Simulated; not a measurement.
# Magnetic order in a calculation of CsEuCl₃

CsEuCl₃, tetragonal, space group P4mm (No. 99). Collinear spins, LDA+U. Red arrows stand for moments up, blue ones for moments down; the arrows' direction in space is only a way to draw them. Other atoms are drawn small. Thin lines mark a cell that repeats in the calculation.

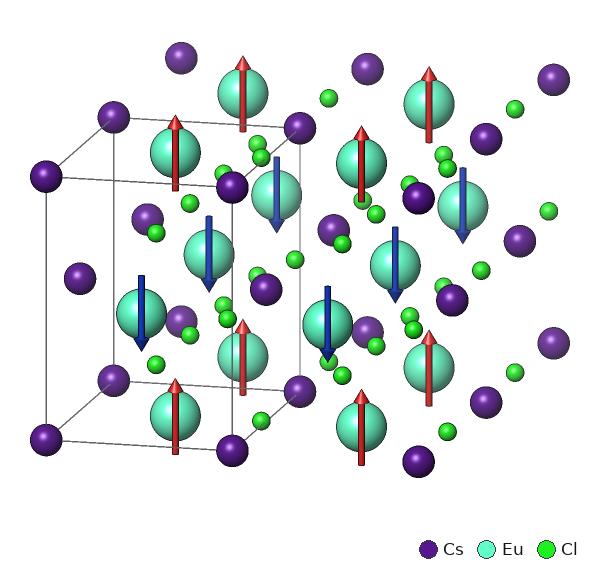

The Eu atoms carry 6.78 μB each, as the program attributes them to the atoms. Counted once each, as many moments point up as down, so the order is antiferromagnetic; the picture shows some atoms more than once. Seen from any one Eu atom, all four Eu at 5.59 Å are antiparallel; both Eu at 5.62 Å are parallel. One run doesn't tell whether another order has a lower energy.

The run (SCF, LDA+U, spin-polarised, CsEuCl3, 10 atoms, k-mesh 3×6×6, cutoff 420 eV) took 35 s on 4 threads of Arm Neoverse V2, shared host.
